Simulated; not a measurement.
**Geometry relaxation of Ti (part 1 of 2)**

The run: geometry relaxation of Ti (10 atoms in the cell). Method and program: DFT PBE, scalar-relativistic, plane waves, PAW, no spin polarisation.

The structure derives from an entry of the Crystallography Open Database. It belongs to a series of runs on one base structure; here: film's bulk on the substrate's plane, third vector and atoms relaxed. Figures and captions count atoms from 1; the log counts them from 0 in places.

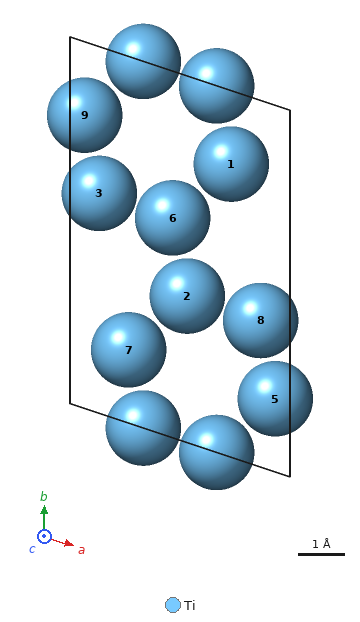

Figure 1. The structure as given in the input (spheres-only view of the cell of the calculation, along the c axis; atoms are numbered from 1 in the order of the input). An atom can appear more than once, as a periodic image.

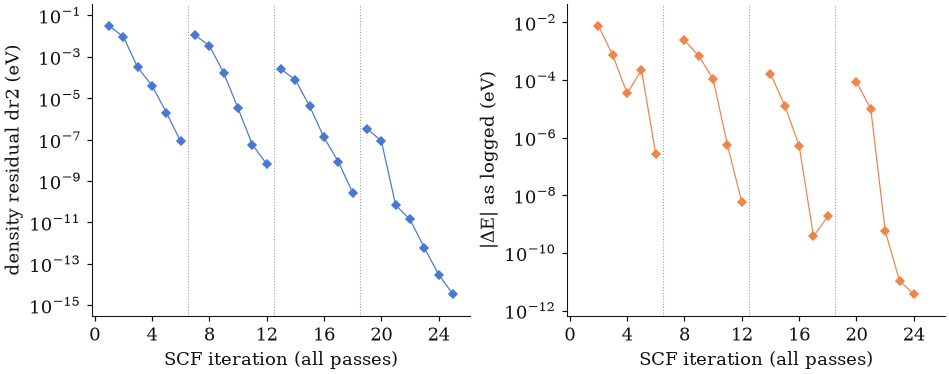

Figure 2. Convergence of the self-consistent field: density residual dr2 and size of the energy change against the SCF iteration. The dotted lines part the SCF passes of the relaxation: geometry steps, rejected trials and re-solves on a re-selected basis. The passes take 6, 6, 6 and 7 iterations.

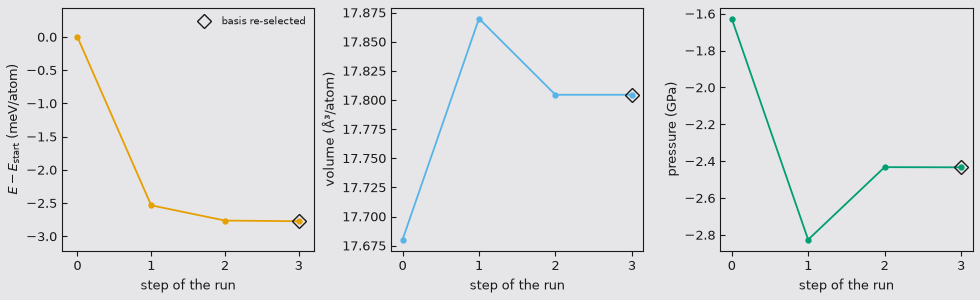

Figure 3. Progress of the relaxation, step by step (the first geometry is step 0 here and step 1 in the log).

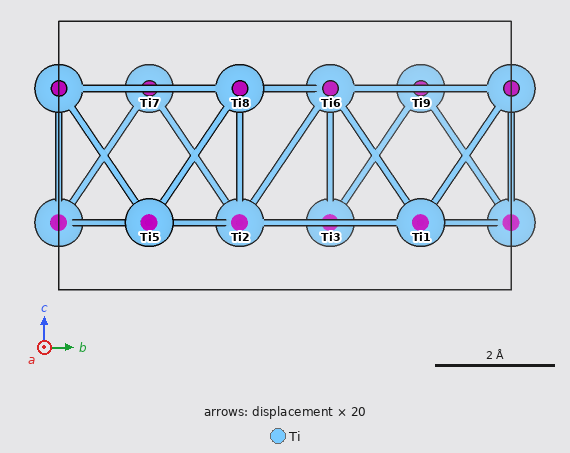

Figure 4. The starting structure with the displacements (without the part carried along by the change of the cell) as pink arrows, magnified 20 times (ball-and-stick view of the cell of the calculation, along the a axis). The largest moves relative to the cell, 0.035 Å, are those of 10 atoms (Ti1, Ti2, Ti3, Ti4 and others). The volume changes by +0.7 %, with a stays at 5.098 Å, b stays at 8.060 Å, c 4.536 → 4.568 Å (+0.7 %). Among the contacts that change: Ti1–Ti9 2.834 → 2.889 Å, Ti1–Ti10 2.864 → 2.857 Å. The space group stays Cmcm (No. 63). The energy falls by 2.8 meV per atom in 2 geometry steps. The largest force component goes from 0.13 to 0.00055 eV/Å. The pressure goes from −1.63 to −2.43 GPa. A last SCF at the same geometry on a re-selected plane-wave basis shifts the energy by next to nothing (0.0 meV per atom). (Atoms are counted from 1 in the order of the input.)

The input that produced these results follows, with the program's output.

## The input
```yaml
crystal:
  lattice:
    - [5.0976115225, 0.0, 0.0]
    - [-2.5488057613, 7.6464172838, 0.0]
    - [0.0, 0.0, 4.5358752634]
  atoms:
    - { symbol: Ti, position: [0.7333333333, 0.8, 0.25] }
    - { symbol: Ti, position: [0.5333333333, 0.4, 0.25] }
    - { symbol: Ti, position: [0.1333333333, 0.6, 0.25] }
    - { symbol: Ti, position: [0.3333333333, 0.0, 0.25] }
    - { symbol: Ti, position: [0.9333333333, 0.2, 0.25] }
    - { symbol: Ti, position: [0.4666666667, 0.6, 0.75] }
    - { symbol: Ti, position: [0.2666666667, 0.2, 0.75] }
    - { symbol: Ti, position: [0.8666666667, 0.4, 0.75] }
    - { symbol: Ti, position: [0.0666666667, 0.8, 0.75] }
    - { symbol: Ti, position: [0.6666666667, 0.0, 0.75] }
basis:
  ecutwfc: 420
kpoints:
  mp_grid: { grid: [7, 5, 8] }
hamiltonian:
  xc: pbe
scf:
  occupations: { method: gaussian, width: 0.1 }
output:
  forces: true
  stress: true
  eigenvalues: true
relax:
  adjacent_minimum: "off"
  f_tol: 0.01
  max_steps: 50
  cell: { fix: [a, b, gamma], stress_tol: 0.1 }
```

Run as:
```bash
dft run input.yaml --threads 8 --pin off --max-ram 20480MiB --backend cpu --events-out ev --progress --plain --runs-dir out
```

## What the program printed
```
Warning: crystal.symmetry: narrowed to the stabiliser of the k-point mesh — unitary ops 40 → 20; excluded 20 operations that carry a point of the 7×5×8 mesh (shift [0, 0, 0]) off the mesh (the run samples exactly the mesh kpoints.mp_grid names, as under crystal.symmetry.detect: false, and its converged state has the mesh's symmetry, not the crystal's; ε∞, the Born charges and the force constants of a linear response (`dielectric:` by the response, `phonons.method: dfpt`) are averaged over those of the crystal's operations that the state keeps within a tolerance, where `mesh_tensors`, `unaveraged_element` or `gamma_mean_max_change_ev_ang2` stands beside them; a row that `dielectric.field_direction` solves alone is averaged likewise, with nothing beside; a Γ-centred mesh of equal divisions is mapped onto itself by every operation and keeps the whole group, as does a half-shifted one under kpoints.further_shifts: images)
Engine: dft, aarch64-unknown-linux-gnu
Pseudopotentials: kind: paw
Pseudopotential: Ti, paw, valence charge 12, recommended cutoff 420 eV (normal), Ti.paw
Functional definition: PBE
  parameter kappa = 0.804
  parameter beta = 0.06672455060314922
  exchange = pbe_x(kappa = kappa, mu = beta*pi^2/3)
  correlation = pbe_c(beta = beta)
Crystal: 10 atoms, lattice volume = 176.801 Å³
Basis set: ecut = 420 eV, 3483 PW (Γ), exchange–correlation on 72×108×64 points (8 copies of the dense FFT grid, shifted against one another)
Bands: 72, of which v1, the nominal top of the filled ones, is band 60 counted from 1 (59 counted from 0)
Symmetry: 20 space group operations
k-points: 90 of 280
Non-local potential: Ti, projectors of the file, l = 0: 3, l = 1: 2, l = 2: 3, l = 3: 1
PAW form: soft (Blöchl's): semilocal exchange-correlation on the pseudo side does not see the compensation charge
PAW one-centre angular grid: Ti, 590 points (default); XC on 64 Gauss nodes
Initial density: superposition of atomic densities (neutral atoms: chi_scale 0, normalization atom), corrected by the library's trained network
Initial wavefunctions: pseudopotential atomic-orbital guess
Functional: x = pbe(κ = 0.804, μ = 0.2195149727645171), c = pbe(β = 0.06672455060314922)
SCF iter   1: F=—  HF=-24996.559751 eV  |F-HF|=—  |Δ(HF+E_count)|=         —  Δρ=5.72e-3  dr2=3.15e-2  ethr=1.77e-3  ⟨swp⟩=6.7  Hψ=25333  notcnv=0
preconditioner: auto → Kerker (q_TF=auto, 2.558 Å⁻¹)  [metal: Δε(μ)=0.012 eV  Ē_g=2.329 eV  σ=0.100 eV  W_gap=0.07  n_scr=46 (ndim 8)  ℏωp=17.7 eV  f_vac=0.000  D(μ)=10.52/eV (n_scr^D=116)]
SCF iter   2: F=—  HF=-24996.552002 eV  |F-HF|=—  |Δ(HF+E_count)|=   7.75e-3  Δρ=2.87e-3  dr2=9.29e-3  ethr=2.62e-5  ⟨swp⟩=2.2  Hψ=9652  notcnv=0  defer=2
SCF iter   3: F=—  HF=-24996.551286 eV  |F-HF|=—  |Δ(HF+E_count)|=   7.15e-4  Δρ=5.09e-4  dr2=3.03e-4  ethr=7.74e-6  ⟨swp⟩=2.4  Hψ=9906  notcnv=0  defer=2
SCF iter   4: F=—  HF=-24996.551321 eV  |F-HF|=—  |Δ(HF+E_count)|=   3.47e-5  Δρ=1.40e-4  dr2=4.05e-5  ethr=2.52e-7  ⟨swp⟩=3.0  Hψ=12592  notcnv=0  defer=2
SCF iter   5: F=—  HF=-24996.551099 eV  |F-HF|=—  |Δ(HF+E_count)|=   2.21e-4  Δρ=3.68e-5  dr2=2.02e-6  ethr=3.37e-8  ⟨swp⟩=2.9  Hψ=12190  notcnv=0  defer=2
SCF iter   6: F=-24996.551099 eV  HF=-24996.551099 eV  |F-HF|=1.52e-8  |Δ(HF+E_count)|=   2.69e-7  Δρ=9.41e-6  dr2=8.07e-8  ethr=8.33e-11  ⟨swp⟩=7.0  Hψ=26117  notcnv=0
SCF 1 converged in 6 iterations: F = -24996.551099 eV  dr2 = 8.07e-8
  greatest PAW one-centre occupation: 0.999 electrons in one spin orbital (limit 2), on the Ti atom at site 9 (counted from 0), in its partial waves of l = 0
relax step   1: F+E_penalty+E_count = -24996.55109921 eV  Δ(F+E_penalty+E_count) = +0.000e0 eV  max|allowed force component| = 1.309e-1 eV/Å  Δτ_max = 0.0000 Å  P = -1.626 GPa  Ω = 176.801 Å³  fix = [a, b, gamma]  reactions: a -1.109, b -5.147 GPa; gamma +1.727 GPa/rad  (6 SCF iters, dr2 threshold 1.00e-7 eV, accepted)
Crystal: 10 atoms, lattice volume = 178.699 Å³
Basis set: ecut = 420 eV, 3543 PW (Γ), exchange–correlation on 72×108×64 points (8 copies of the dense FFT grid, shifted against one another)
Initial density: handed on by an earlier stage of this run
Initial wavefunctions: those handed on with the density
iter 1 solved again at ethr=9.17e-6 eV; its pass at ethr=3.10e-3 eV (dr2=1.10e-2 eV) is discarded
SCF iter   1: F=—  HF=-24996.579652 eV  |F-HF|=—  |Δ(HF+E_count)|=         —  Δρ=3.06e-3  dr2=1.09e-2  ethr=9.17e-6  ⟨swp⟩=2.8  Hψ=35305  notcnv=0
preconditioner: auto → Kerker (q_TF=auto, 2.553 Å⁻¹)  [metal: Δε(μ)=0.001 eV  Ē_g=2.294 eV  σ=0.100 eV  W_gap=0.01  n_scr=46 (ndim 8)  ℏωp=17.6 eV  f_vac=0.000  D(μ)=11.74/eV (n_scr^D=126)]
SCF iter   2: F=—  HF=-24996.577224 eV  |F-HF|=—  |Δ(HF+E_count)|=   2.43e-3  Δρ=1.62e-3  dr2=3.43e-3  ethr=9.05e-6  ⟨swp⟩=2.0  Hψ=10894  notcnv=0
SCF iter   3: F=—  HF=-24996.576537 eV  |F-HF|=—  |Δ(HF+E_count)|=   6.87e-4  Δρ=3.03e-4  dr2=1.68e-4  ethr=2.86e-6  ⟨swp⟩=2.5  Hψ=10789  notcnv=0
SCF iter   4: F=—  HF=-24996.576428 eV  |F-HF|=—  |Δ(HF+E_count)|=   1.08e-4  Δρ=6.25e-5  dr2=3.20e-6  ethr=1.40e-7  ⟨swp⟩=2.5  Hψ=11154  notcnv=0
iter 5 did not close the SCF: its close was put off for the readings that it lacked (scf_convergence_deferred on its scf_iter line)
SCF iter   5: F=-24996.576429 eV  HF=-24996.576429 eV  |F-HF|=9.60e-9  |Δ(HF+E_count)|=   5.43e-7  Δρ=7.31e-6  dr2=5.77e-8  ethr=2.67e-9  ⟨swp⟩=2.5  Hψ=10794  notcnv=0
SCF iter   6: F=-24996.576429 eV  HF=-24996.576429 eV  |F-HF|=3.65e-9  |Δ(HF+E_count)|=   5.73e-9  Δρ=2.26e-6  dr2=6.57e-9  ethr=4.81e-11  ⟨swp⟩=3.5  Hψ=21123  notcnv=0
the search or the solves at the SCF's close seem to have found levels that the self-consistency loop had missed (the run counts 1). By its estimate they hold under 1e-12 electrons; where the run keeps them, the occupations were computed again with them
SCF 2 converged in 6 iterations: F = -24996.576429 eV  dr2 = 6.57e-9
relax step   2: F+E_penalty+E_count = -24996.57642890 eV  Δ(F+E_penalty+E_count) = -2.533e-2 eV  max|allowed force component| = 2.119e-2 eV/Å  Δτ_max = 0.0406 Å  P = -2.826 GPa  Ω = 178.699 Å³  energy of the carried Pulay correction = -1.651e-4 eV  fix = [a, b, gamma]  reactions: a -2.875, b -4.873 GPa; gamma +1.579 GPa/rad  (6 SCF iters, dr2 threshold 1.00e-6 eV, accepted)
Crystal: 10 atoms, lattice volume = 178.045 Å³
Basis set: ecut = 420 eV, 3519 PW (Γ), exchange–correlation on 72×108×64 points (8 copies of the dense FFT grid, shifted against one another)
iter 1 solved again at ethr=2.06e-7 eV; its pass at ethr=3.10e-3 eV (dr2=2.48e-4 eV) is discarded
SCF iter   1: F=—  HF=-24996.578902 eV  |F-HF|=—  |Δ(HF+E_count)|=         —  Δρ=4.64e-4  dr2=2.51e-4  ethr=2.06e-7  ⟨swp⟩=3.3  Hψ=31223  notcnv=0
preconditioner: auto → Kerker (q_TF=auto, 2.555 Å⁻¹)  [metal: Δε(μ)=0.001 eV  Ē_g=2.304 eV  σ=0.100 eV  W_gap=0.01  n_scr=46 (ndim 8)  ℏωp=17.6 eV  f_vac=0.000  D(μ)=11.59/eV (n_scr^D=126)]
SCF iter   2: F=—  HF=-24996.578735 eV  |F-HF|=—  |Δ(HF+E_count)|=   1.67e-4  Δρ=2.46e-4  dr2=7.65e-5  ethr=2.06e-7  ⟨swp⟩=2.0  Hψ=11000  notcnv=0
SCF iter   3: F=—  HF=-24996.578722 eV  |F-HF|=—  |Δ(HF+E_count)|=   1.29e-5  Δρ=4.74e-5  dr2=4.05e-6  ethr=6.37e-8  ⟨swp⟩=2.4  Hψ=11366  notcnv=0
iter 4 did not close the SCF: its close was put off for the readings that it lacked (scf_convergence_deferred on its scf_iter line)
SCF iter   4: F=-24996.578721 eV  HF=-24996.578721 eV  |F-HF|=2.32e-8  |Δ(HF+E_count)|=   5.28e-7  Δρ=1.02e-5  dr2=1.26e-7  ethr=3.38e-9  ⟨swp⟩=2.9  Hψ=11330  notcnv=0
iter 5 did not close the SCF: its close was put off for the readings that it lacked (scf_convergence_deferred on its scf_iter line)
SCF iter   5: F=-24996.578721 eV  HF=-24996.578721 eV  |F-HF|=5.10e-9  |Δ(HF+E_count)|=  3.75e-10  Δρ=2.83e-6  dr2=8.51e-9  ethr=1.05e-10  ⟨swp⟩=3.0  Hψ=13222  notcnv=0
SCF iter   6: F=-24996.578721 eV  HF=-24996.578721 eV  |F-HF|=5.82e-11  |Δ(HF+E_count)|=   1.86e-9  Δρ=5.12e-7  dr2=2.76e-10  ethr=7.09e-12  ⟨swp⟩=1.2  Hψ=18019  notcnv=0
the search or the solves at the SCF's close seem to have found levels that the self-consistency loop had missed (the run counts 2). By its estimate they hold under 1e-12 electrons; where the run keeps them, the occupations were computed again with them
SCF 3 converged in 6 iterations: F = -24996.578721 eV  dr2 = 2.76e-10
relax step   3: F+E_penalty+E_count = -24996.57872147 eV  Δ(F+E_penalty+E_count) = -2.293e-3 eV  max|allowed force component| = 5.444e-4 eV/Å  Δτ_max = 0.0057 Å  P = -2.432 GPa  Ω = 178.045 Å³  energy of the carried Pulay correction = -1.084e-4 eV  fix = [a, b, gamma]  reactions: a -2.515, b -4.705 GPa; gamma +1.534 GPa/rad  (6 SCF iters, dr2 threshold 1.00e-6 eV, accepted)
Initial wavefunctions: pseudopotential atomic-orbital guess (no wavefunctions were taken with the density)
iter 1 solved again at ethr=5.41e-7 eV; its pass at ethr=3.10e-3 eV (dr2=6.49e-4 eV) is discarded
```

Timing: a run of the PBE cell relaxation behind this (10 atoms in its input) took 59 s of wall time on 8 threads of Arm Neoverse V1, with a peak memory of 1.5 GiB. The host was shared, and the program was a development build.
